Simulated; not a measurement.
# Si3Sb4: from a guess to a relaxed structure, part 2 of 4

The task: take a trial cell of Si3Sb4 to zero force and stress.

DFT PBE, scalar-relativistic, plane waves, PAW. The steps go on from the part before.

### 3 Rough relaxation on the coarse mesh

input.yaml reads:

```yaml
crystal:
  lattice:
    - [3.48489177, 0.0, 0.0]
    - [-1.74244589, 3.01800481, 0.0]
    - [0.0, 0.0, 13.75083436]
  atoms:
    - { symbol: Si, position: [0.0, 0.0, 0.24493176] }
    - { symbol: Si, position: [0.0, 0.0, 0.75506824] }
    - { symbol: Si, position: [0.0, 0.0, 0.5] }
    - { symbol: Sb, position: [0.33333333, 0.66666667, 0.3713778] }
    - { symbol: Sb, position: [0.66666667, 0.33333333, 0.6286222] }
    - { symbol: Sb, position: [0.66666667, 0.33333333, 0.87526989] }
    - { symbol: Sb, position: [0.33333333, 0.66666667, 0.12473011] }
basis:
  ecutwfc: 420
kpoints:
  mp_grid: { grid: [6, 6, 2] }
hamiltonian:
  xc: pbe
scf:
  occupations: { method: gaussian, width: 0.1 }
  lower_state_search: "off"
output:
  forces: true
  stress: true
  eigenvalues: true
relax:
  adjacent_minimum: "off"
  f_tol: 0.04
  max_steps: 70
  cell: { stress_tol: 0.4 }
```

Started as:

```sh
dft run input.yaml --threads 1 --pin off --max-ram 2048MiB --backend cpu --events-out ev --progress --plain --runs-dir out
```

The log of the run:

```text
Warning: RAYON_NUM_THREADS=1 ignored (pool sized by the plan → 1); use --threads N
Engine: dft, aarch64-unknown-linux-gnu
Pseudopotentials: kind: paw
Pseudopotential: Si, paw, valence charge 4, recommended cutoff 420 eV (normal), Si.paw
Pseudopotential: Sb, paw, valence charge 15, recommended cutoff 420 eV (normal), Sb.paw
Functional definition: PBE
  parameter kappa = 0.804
  parameter beta = 0.06672455060314922
  exchange = pbe_x(kappa = kappa, mu = beta*pi^2/3)
  correlation = pbe_c(beta = beta)
Crystal: 7 atoms, lattice volume = 144.623 Å³
Basis set: ecut = 420 eV, 2811 PW (Γ), exchange–correlation on 48×48×192 points (8 copies of the dense FFT grid, shifted against one another)
Bands: 44, of which v1, the nominal top of the filled ones, is band 36 counted from 1 (35 counted from 0)
Symmetry: 12 space group operations
Space group: P-3m1 (ITA 164), of the structure as read, at distance tolerance 5.2e-5 Å
k-points: 14 of 72
Non-local potential: Si, projectors of the file, l = 0: 2, l = 1: 2, l = 2: 2
Non-local potential: Sb, projectors of the file, l = 0: 2, l = 1: 2, l = 2: 2, l = 3: 2
PAW form: soft (Blöchl's): semilocal exchange-correlation on the pseudo side does not see the compensation charge
PAW one-centre angular grid: Si, 110 points (default); XC on 64 Gauss nodes
PAW one-centre angular grid: Sb, 590 points (default); XC on 64 Gauss nodes
Initial density: superposition of atomic densities (neutral atoms: chi_scale 0, normalization atom), corrected by the library's trained network
Initial wavefunctions: pseudopotential atomic-orbital guess
Functional: x = pbe(κ = 0.804, μ = 0.2195149727645171), c = pbe(β = 0.06672455060314922)
SCF iter   1: F=—  HF=-27841.214907 eV  |F-HF|=—  |Δ(HF+E_count)|=         —  Δρ=3.51e-3  dr2=8.43e-2  ethr=1.77e-3  ⟨swp⟩=7.5  Hψ=2676  notcnv=0
preconditioner: auto → Resta (q_TF=auto, 2.429 Å⁻¹)  ε∞=5.5  [insulator: Δε(μ)=0.187 eV  Ē_g=8.230 eV  σ=0.100 eV  W_gap=0.59  n_scr=40 (ndim 8)  ℏωp=17.5 eV  f_vac=0.002  D(μ)=2.76/eV (n_scr^D=8)  ε∞_Penn≈5.5]
SCF iter   2: F=—  HF=-27841.208731 eV  |F-HF|=—  |Δ(HF+E_count)|=   6.18e-3  Δρ=1.92e-3  dr2=6.55e-3  ethr=1.17e-4  ⟨swp⟩=1.0  Hψ=728  notcnv=0
SCF iter   3: F=—  HF=-27841.208548 eV  |F-HF|=—  |Δ(HF+E_count)|=   1.83e-4  Δρ=9.67e-4  dr2=1.62e-3  ethr=9.09e-6  ⟨swp⟩=2.1  Hψ=703  notcnv=0
SCF iter   4: F=—  HF=-27841.208672 eV  |F-HF|=—  |Δ(HF+E_count)|=   1.24e-4  Δρ=1.49e-4  dr2=3.95e-5  ethr=2.25e-6  ⟨swp⟩=2.0  Hψ=783  notcnv=0
SCF iter   5: F=—  HF=-27841.208665 eV  |F-HF|=—  |Δ(HF+E_count)|=   7.43e-6  Δρ=4.80e-5  dr2=3.72e-6  ethr=5.49e-8  ⟨swp⟩=2.0  Hψ=872  notcnv=0
SCF iter   6: F=—  HF=-27841.208666 eV  |F-HF|=—  |Δ(HF+E_count)|=   9.76e-7  Δρ=9.11e-6  dr2=1.54e-7  ethr=5.17e-9  ⟨swp⟩=2.0  Hψ=929  notcnv=0
SCF iter   7: F=-27841.208666 eV  HF=-27841.208666 eV  |F-HF|=1.82e-10  |Δ(HF+E_count)|=   5.20e-8  Δρ=2.40e-6  dr2=9.25e-9  ethr=1.39e-10  ⟨swp⟩=9.8  Hψ=2582  notcnv=0
SCF 1 converged in 7 iterations: F = -27841.208666 eV  dr2 = 9.25e-9
relax step   1: F+E_penalty+E_count = -27841.20866598 eV  Δ(F+E_penalty+E_count) = +0.000e0 eV  max|allowed force component| = 1.418e0 eV/Å  Δτ_max = 0.0000 Å  P = +17.841 GPa  Ω = 144.623 Å³  (7 SCF iters, dr2 threshold 1.00e-7 eV, accepted)
Crystal: 7 atoms, lattice volume = 166.391 Å³
Basis set: ecut = 420 eV, 3203 PW (Γ), exchange–correlation on 48×48×192 points (8 copies of the dense FFT grid, shifted against one another)
Initial density: handed on by an earlier stage of this run
Initial wavefunctions: those handed on with the density
iter 1 solved again at ethr=8.84e-4 eV; its pass at ethr=3.10e-3 eV (dr2=6.37e-1 eV) is discarded
SCF iter   1: F=—  HF=-27842.728291 eV  |F-HF|=—  |Δ(HF+E_count)|=         —  Δρ=8.56e-3  dr2=6.63e-1  ethr=8.84e-4  ⟨swp⟩=1.0  Hψ=3746  notcnv=0
preconditioner: auto → Kerker (q_TF=auto, 2.373 Å⁻¹)  [metal: Δε(μ)=0.046 eV  Ē_g=7.514 eV  σ=0.100 eV  W_gap=0.25  n_scr=40 (ndim 8)  ℏωp=16.3 eV  f_vac=0.002  D(μ)=4.20/eV (n_scr^D=26)]
SCF iter   2: F=—  HF=-27842.686318 eV  |F-HF|=—  |Δ(HF+E_count)|=   4.20e-2  Δρ=4.84e-3  dr2=2.39e-1  ethr=8.84e-4  ⟨swp⟩=1.0  Hψ=616  notcnv=0
SCF iter   3: F=—  HF=-27842.670295 eV  |F-HF|=—  |Δ(HF+E_count)|=   1.60e-2  Δρ=9.32e-4  dr2=9.46e-3  ethr=3.32e-4  ⟨swp⟩=1.6  Hψ=644  notcnv=0
SCF iter   4: F=—  HF=-27842.670301 eV  |F-HF|=—  |Δ(HF+E_count)|=   6.14e-6  Δρ=3.59e-4  dr2=8.79e-4  ethr=1.31e-5  ⟨swp⟩=1.6  Hψ=640  notcnv=0
SCF iter   5: F=—  HF=-27842.670288 eV  |F-HF|=—  |Δ(HF+E_count)|=   1.35e-5  Δρ=1.33e-4  dr2=1.55e-4  ethr=1.22e-6  ⟨swp⟩=2.5  Hψ=899  notcnv=0
SCF iter   6: F=—  HF=-27842.670347 eV  |F-HF|=—  |Δ(HF+E_count)|=   5.89e-5  Δρ=5.02e-5  dr2=1.90e-5  ethr=2.15e-7  ⟨swp⟩=2.1  Hψ=677  notcnv=0
SCF iter   7: F=—  HF=-27842.670348 eV  |F-HF|=—  |Δ(HF+E_count)|=   1.62e-6  Δρ=1.58e-5  dr2=1.57e-6  ethr=2.63e-8  ⟨swp⟩=2.0  Hψ=715  notcnv=0
SCF iter   8: F=-27842.670348 eV  HF=-27842.670348 eV  |F-HF|=3.91e-8  |Δ(HF+E_count)|=   1.36e-7  Δρ=5.51e-6  dr2=7.96e-8  ethr=9.72e-10  ⟨swp⟩=7.2  Hψ=2539  notcnv=0
SCF 2 converged in 8 iterations: F = -27842.670348 eV  dr2 = 7.96e-8
relax step   2: F+E_penalty+E_count = -27842.67034845 eV  Δ(F+E_penalty+E_count) = -1.462e0 eV  max|allowed force component| = 7.077e-1 eV/Å  Δτ_max = 0.0850 Å  P = +2.402 GPa  Ω = 166.391 Å³  energy of the carried Pulay correction = -5.458e-3 eV  (8 SCF iters, dr2 threshold 7.00e-7 eV, accepted)
Crystal: 7 atoms, lattice volume = 178.080 Å³
Basis set: ecut = 420 eV, 3479 PW (Γ), exchange–correlation on 48×48×192 points (8 copies of the dense FFT grid, shifted against one another)
iter 1 solved again at ethr=7.46e-5 eV; its pass at ethr=3.10e-3 eV (dr2=5.37e-2 eV) is discarded
SCF iter   1: F=—  HF=-27842.748755 eV  |F-HF|=—  |Δ(HF+E_count)|=         —  Δρ=4.54e-3  dr2=5.23e-2  ethr=7.46e-5  ⟨swp⟩=1.2  Hψ=3709  notcnv=0
preconditioner: auto → Kerker (q_TF=auto, 2.346 Å⁻¹)  [metal: Δε(μ)=0.033 eV  Ē_g=7.366 eV  σ=0.100 eV  W_gap=0.18  n_scr=52 (ndim 8)  ℏωp=15.7 eV  f_vac=0.009  D(μ)=3.46/eV (n_scr^D=8)]
SCF iter   2: F=—  HF=-27842.745680 eV  |F-HF|=—  |Δ(HF+E_count)|=   3.07e-3  Δρ=2.84e-3  dr2=2.50e-2  ethr=7.26e-5  ⟨swp⟩=1.0  Hψ=616  notcnv=0
SCF iter   3: F=—  HF=-27842.743065 eV  |F-HF|=—  |Δ(HF+E_count)|=   2.62e-3  Δρ=4.32e-4  dr2=2.04e-3  ethr=3.48e-5  ⟨swp⟩=2.1  Hψ=689  notcnv=0
SCF iter   4: F=—  HF=-27842.743029 eV  |F-HF|=—  |Δ(HF+E_count)|=   3.58e-5  Δρ=2.26e-4  dr2=5.40e-4  ethr=2.83e-6  ⟨swp⟩=1.7  Hψ=661  notcnv=0
SCF iter   5: F=—  HF=-27842.743066 eV  |F-HF|=—  |Δ(HF+E_count)|=   3.68e-5  Δρ=8.49e-5  dr2=4.66e-5  ethr=7.50e-7  ⟨swp⟩=2.1  Hψ=748  notcnv=0
SCF iter   6: F=—  HF=-27842.743070 eV  |F-HF|=—  |Δ(HF+E_count)|=   3.87e-6  Δρ=2.46e-5  dr2=2.78e-6  ethr=6.48e-8  ⟨swp⟩=2.9  Hψ=1116  notcnv=0
SCF iter   7: F=-27842.743071 eV  HF=-27842.743071 eV  |F-HF|=4.95e-8  |Δ(HF+E_count)|=   9.61e-7  Δρ=8.77e-6  dr2=3.83e-7  ethr=9.72e-10  ⟨swp⟩=7.3  Hψ=2587  notcnv=0
SCF 3 converged in 7 iterations: F = -27842.743071 eV  dr2 = 3.83e-7
relax step   3: F+E_penalty+E_count = -27842.74307063 eV  Δ(F+E_penalty+E_count) = -7.272e-2 eV  max|allowed force component| = 5.193e-1 eV/Å  Δτ_max = 0.1297 Å  P = +0.320 GPa  Ω = 178.080 Å³  energy of the carried Pulay correction = -8.088e-3 eV  (7 SCF iters, dr2 threshold 7.00e-7 eV, accepted)
[... 12 lines left out ...]
relax step   4: F+E_penalty+E_count = -27842.90033098 eV  Δ(F+E_penalty+E_count) = -1.573e-1 eV  max|allowed force component| = 4.019e-1 eV/Å  Δτ_max = 0.1923 Å  P = -0.382 GPa  Ω = 174.272 Å³  energy of the carried Pulay correction = -7.252e-3 eV  (7 SCF iters, dr2 threshold 7.00e-7 eV, accepted)
[... 11 lines left out ...]
relax step   5: F+E_penalty+E_count = -27843.05041040 eV  Δ(F+E_penalty+E_count) = -1.501e-1 eV  max|allowed force component| = 1.688e-1 eV/Å  Δτ_max = 0.1984 Å  P = -0.215 GPa  Ω = 170.538 Å³  energy of the carried Pulay correction = -6.413e-3 eV  (6 SCF iters, dr2 threshold 7.00e-7 eV, accepted)
[... 11 lines left out ...]
relax step   6: F+E_penalty+E_count = -27843.05359519 eV  Δ(F+E_penalty+E_count) = -3.185e-3 eV  max|allowed force component| = 1.358e-1 eV/Å  Δτ_max = 0.0154 Å  P = -0.055 GPa  Ω = 170.278 Å³  energy of the carried Pulay correction = -6.354e-3 eV  (6 SCF iters, dr2 threshold 7.00e-7 eV, accepted)
[... 10 lines left out ...]
relax step   7: F+E_penalty+E_count = -27843.06165136 eV  Δ(F+E_penalty+E_count) = -8.056e-3 eV  max|allowed force component| = 1.201e-1 eV/Å  Δτ_max = 0.0271 Å  P = +0.172 GPa  Ω = 170.294 Å³  energy of the carried Pulay correction = -6.358e-3 eV  (6 SCF iters, dr2 threshold 7.00e-7 eV, accepted)
[... 11 lines left out ...]
relax step   8: F+E_penalty+E_count = -27843.05976978 eV  Δ(F+E_penalty+E_count) = +1.882e-3 eV  max|allowed force component| = 1.324e-1 eV/Å  Δτ_max = 0.0485 Å  P = +0.197 GPa  Ω = 172.232 Å³  energy of the carried Pulay correction = -6.796e-3 eV  (6 SCF iters, dr2 threshold 7.00e-7 eV, rejected (line search))
[... 12 lines left out ...]
relax step   9: F+E_penalty+E_count = -27843.06580362 eV  Δ(F+E_penalty+E_count) = -4.152e-3 eV  max|allowed force component| = 1.670e-2 eV/Å  Δτ_max = 0.0203 Å  P = +0.002 GPa  Ω = 171.613 Å³  energy of the carried Pulay correction = -6.657e-3 eV  (7 SCF iters, accepted)
Basis set: ecut = 420 eV, 3357 PW (Γ), exchange–correlation on 54×54×180 points (8 copies of the dense FFT grid, shifted against one another)
Initial wavefunctions: pseudopotential atomic-orbital guess (no wavefunctions were taken with the density)
iter 1 solved again at ethr=6.61e-7 eV; its pass at ethr=3.10e-3 eV (dr2=4.76e-4 eV) is discarded
SCF iter   1: F=—  HF=-27843.084773 eV  |F-HF|=—  |Δ(HF+E_count)|=         —  Δρ=2.07e-4  dr2=1.47e-5  ethr=6.61e-7  ⟨swp⟩=3.0  Hψ=3976  notcnv=0
preconditioner: auto → Kerker (q_TF=auto, 2.361 Å⁻¹)  [metal: Δε(μ)=0.079 eV  Ē_g=7.415 eV  σ=0.100 eV  W_gap=0.39  n_scr=50 (ndim 8)  ℏωp=16.0 eV  f_vac=0.000  D(μ)=1.61/eV (n_scr^D=4)]
SCF iter   2: F=—  HF=-27843.084815 eV  |F-HF|=—  |Δ(HF+E_count)|=   4.18e-5  Δρ=1.12e-4  dr2=4.13e-6  ethr=2.04e-8  ⟨swp⟩=2.1  Hψ=886  notcnv=0
SCF iter   3: F=—  HF=-27843.084843 eV  |F-HF|=—  |Δ(HF+E_count)|=   2.74e-5  Δρ=1.02e-5  dr2=5.63e-8  ethr=5.73e-9  ⟨swp⟩=3.0  Hψ=1167  notcnv=0
SCF iter   4: F=—  HF=-27843.084843 eV  |F-HF|=—  |Δ(HF+E_count)|=   1.76e-7  Δρ=2.13e-6  dr2=6.91e-9  ethr=6.22e-12  ⟨swp⟩=7.5  Hψ=2778  notcnv=0
SCF iter   5: F=-27843.084843 eV  HF=-27843.084843 eV  |F-HF|=1.78e-10  |Δ(HF+E_count)|=   3.15e-9  Δρ=3.96e-7  dr2=6.81e-10  ethr=6.22e-12  ⟨swp⟩=4.6  Hψ=1901  notcnv=0
SCF 10 converged in 5 iterations: F = -27843.084843 eV  dr2 = 6.81e-10
relax step  10: F+E_penalty+E_count = -27843.08484286 eV  Δ(F+E_penalty+E_count) = -1.904e-2 eV  max|allowed force component| = 1.725e-2 eV/Å  Δτ_max = 0.0000 Å  P = +0.190 GPa  Ω = 171.613 Å³  stress off target by 2.57e-1 GPa  SCF on the basis re-selected at this cell (its energy is not comparable with the rows above)  (5 SCF iters)
basis re-selected at this cell: Δ(F+E_penalty+E_count) = -1.904e-2 eV, ΔP = +0.188 GPa vs the last step (what re-selecting the basis moved, of the pressure what is left beyond the Pulay correction that the steps carried, after the strain that the cell walked since its last selection, with what the two solves' SCF thresholds leave and, on support functions, any second-order correction that the steps lacked; it is no measure of the basis error at this ecutwfc). The dense FFT grid was sized anew with the basis: this SCF ran on 27×27×90 points, the steps before it on 24×24×96, so part of this shift can come from that change (see relax.cell in the input reference). This SCF's stress stands 2.57e-1 GPa from its target on what of the cell is left free (relax.cell.stress_tol is 4.00e-1 GPa) and its largest allowed force component is 1.72e-2 eV/Å (relax.f_tol is 4.00e-2 eV/Å): within both
SCF converged after 5 iterations
Free energy (F): -27843.084843 eV
Harris-Foulkes:  -27843.084843 eV  (|F-HF|=1.78e-10)
Internal energy: -27843.076765 eV  (E = F + TS)
E sigma→0 (E₀):  -27843.080804 eV
Entropy (-TS):   -0.008078 eV (-1.154 meV/atom)
Fermi energy:    9.306144 eV
--- Per-component energies (eV) ---
  E_band       = -649.976392
  E_kinetic    = 943.864121
  E_local      = -6716.533407  (includes V_loc(G=0)·N_el)
  E_nonlocal   = 1526.784113
  E_hartree    = 3052.154696
  E_xc         = -718.192164
  E_vxc        = -523.692169  (∫ρ·V_xc dr)
  E_paw        = -19838.786644  (= ΣΔE_a)
  E_vpaw       = -1984.707343  (= ΣTr[D̂ρ^β])
  E_aug_tail   = 0.000015  (compensation charges beyond the density's cutoff)
  E_ewald      = -6092.367495
  E_smearing   = -0.008078  (= −TS)
  E_closure    = -0.000000  (closes the sum)
  Σ components = -27843.084843   (vs F -27843.084843, Δ=0.00e0)
--- Forces (eV/Å), atoms counted from 1 ---
  atom   1  Si    -0.00000000    -0.00000000    -0.01715619
  atom   2  Si     0.00000000     0.00000000     0.01715619
  atom   3  Si     0.00000000     0.00000000     0.00000000
  atom   4  Sb     0.00000000     0.00000000    -0.01356725
  atom   5  Sb    -0.00000000    -0.00000000     0.01356725
  atom   6  Sb    -0.00000000    -0.00000000    -0.01724607
  atom   7  Sb     0.00000000     0.00000000     0.01724607
  max |Σ_I F_I| component: 2.08e-17 eV/Å
--- Stress (GPa, compression-positive) ---
        0.257411      -0.000000      -0.000000
       -0.000000       0.257411      -0.000000
       -0.000000      -0.000000       0.054466
  P = ⅓ Tr σ = 0.1898 GPa (1.898 kbar)
--- Band table (eV; the first three rows and the last of 14) ---
  k-point 0: bands = ["-19.7798", "-19.7776", "-19.7716", "-19.7716", "-19.7716", "-19.7716", "-19.7648", "-19.7648", "-19.7619", "-19.7619", "-19.5634", "-19.5634", "-19.5503", "-19.5458", "-19.5422", "-19.5422", "-19.5326", "-19.5326", "-19.5316", "-19.5316", "-3.1882", "-2.3928", "-2.3653", "-0.6156", "1.5990", "4.5635", "4.8914", "8.9075", "8.9075", "9.0200", "9.0200", "9.0863", "9.2369", "9.7659", "9.7659", "10.3546", "10.3546", "11.3938", "11.4283", "11.9301", "11.9301", "12.5726", "12.5726", "12.7169"]
  k-point 1: bands = ["-19.7798", "-19.7776", "-19.7716", "-19.7716", "-19.7716", "-19.7716", "-19.7648", "-19.7648", "-19.7619", "-19.7619", "-19.5634", "-19.5634", "-19.5503", "-19.5459", "-19.5422", "-19.5422", "-19.5326", "-19.5326", "-19.5316", "-19.5316", "-3.0781", "-2.8573", "-1.7583", "-1.0407", "2.5402", "2.8293", "6.7025", "7.4449", "8.8480", "8.8480", "9.1392", "9.1392", "9.6358", "9.6358", "10.2931", "10.4470", "10.4470", "10.6700", "11.9225", "11.9322", "11.9322", "12.4490", "12.5291", "12.5291"]
  k-point 2: bands = ["-19.7780", "-19.7766", "-19.7740", "-19.7723", "-19.7714", "-19.7699", "-19.7647", "-19.7626", "-19.7613", "-19.7595", "-19.5648", "-19.5626", "-19.5484", "-19.5465", "-19.5402", "-19.5377", "-19.5358", "-19.5337", "-19.5300", "-19.5283", "-2.8476", "-2.0661", "-2.0266", "-0.3286", "1.9050", "4.5000", "4.8059", "6.6864", "6.9110", "7.1970", "8.0262", "8.3703", "8.5971", "8.8871", "9.8167", "10.0058", "10.4676", "10.9215", "11.2908", "11.7454", "12.2711", "12.3881", "13.0214", "13.2906"]
  k-point 13: bands = ["-19.7795", "-19.7754", "-19.7754", "-19.7720", "-19.7686", "-19.7686", "-19.7580", "-19.7567", "-19.7556", "-19.7556", "-19.5686", "-19.5569", "-19.5569", "-19.5383", "-19.5337", "-19.5337", "-19.5336", "-19.5273", "-19.5273", "-19.5252", "-0.0904", "-0.0904", "0.7606", "0.7606", "1.2447", "1.6624", "2.2673", "4.8317", "4.8317", "4.8998", "5.0598", "5.0598", "7.0902", "7.4598", "7.4598", "7.9357", "8.4009", "8.4009", "12.2170", "12.2170", "12.2464", "12.2518", "13.5520", "13.5520"]
--- Relaxed structure (9 steps of the walk, 8 accepted, 1 SCFs on fresh bases) ---
  F+E_penalty+E_count = -27843.08484286 eV   max|allowed force component| = 1.725e-2 eV/Å   (the final SCF, on the basis selected at the relaxed cell)
  cell:  # Å, volume = 171.6129 Å³
    - [3.8761438047444594, 3.2108496612423815e-9, 4.606024645611351e-18]
    - [-1.938071905152907, 3.356839002024946, 1.2583893316614908e-17]
    - [1.8174648127695137e-17, 6.782871028246609e-17, 13.18923150121103]
  atoms:
    - { symbol: Si, position: [-7.332464043235148e-18, -1.0016332147693735e-17, 0.21309762403057075] }
    - { symbol: Si, position: [7.332464043235147e-18, 1.0016332147693735e-17, 0.7869023759694295] }
    - { symbol: Si, position: [0.0, 1.5407439555097887e-33, 0.5] }
    - { symbol: Sb, position: [0.3333333333333334, 0.6666666666666667, 0.37248738470304993] }
    - { symbol: Sb, position: [0.6666666666666667, 0.33333333333333337, 0.6275126152969501] }
    - { symbol: Sb, position: [0.6666666666666667, 0.33333333333333337, 0.8989988905016308] }
    - { symbol: Sb, position: [0.3333333333333334, 0.6666666666666667, 0.10100110949836924] }
```

It took 53 s on 1 thread of Arm Neoverse V2, shared host; peak memory 0.42 GiB.

Relaxation path:

```csv
step,energy from step 1 (eV/cell),largest force component (eV/Å),pressure (GPa),volume (Å³)
1,0.0000,1.4184,17.84,144.62
2,-1.4617,0.7077,2.40,166.39
3,-1.5344,0.5193,0.32,178.08
4,-1.6917,0.4019,-0.38,174.27
5,-1.8417,0.1688,-0.22,170.54
6,-1.8449,0.1358,-0.06,170.28
7,-1.8530,0.1201,0.17,170.29
8,-1.8511,0.1324,0.20,172.23
9,-1.8571,0.0167,0.00,171.61
10,-1.8762,0.0172,0.19,171.61
```

Step 1 is the start. Step 10 repeats the geometry before it on a plane-wave basis chosen anew for that cell, so its energy need not be comparable with the rows above. Step 8 was tried and not accepted.

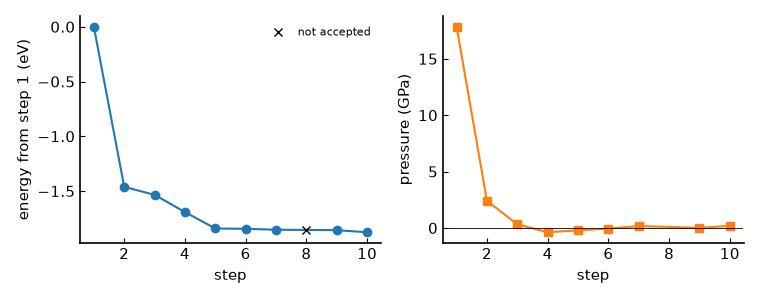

Energy and pressure along the relaxation.

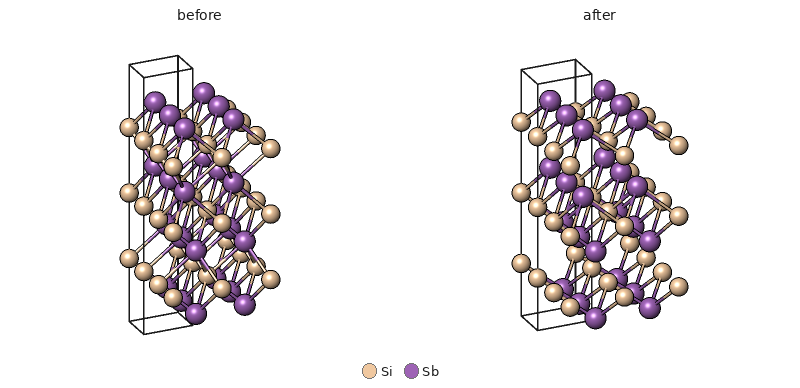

The structure before (left) and after (right) the relaxation, drawn at the same scale.

|  | before | after | change |
| --- | --- | --- | --- |
| a (Å) | 3.485 | 3.876 | +11.2 % |
| b (Å) | 3.485 | 3.876 | +11.2 % |
| c (Å) | 13.751 | 13.189 | -4.1 % |
| volume (Å³/atom) | 20.66 | 24.52 | +18.7 % |
| shortest distance (Å) | 2.604 | 2.682 | +3.0 % |
| space group (0.01 Å) | P-3m1 | P-3m1 | same |

The run keeps the 12 symmetry operations of the start, so it could not have lowered the symmetry.

(Part 2 of 4 ends here.)
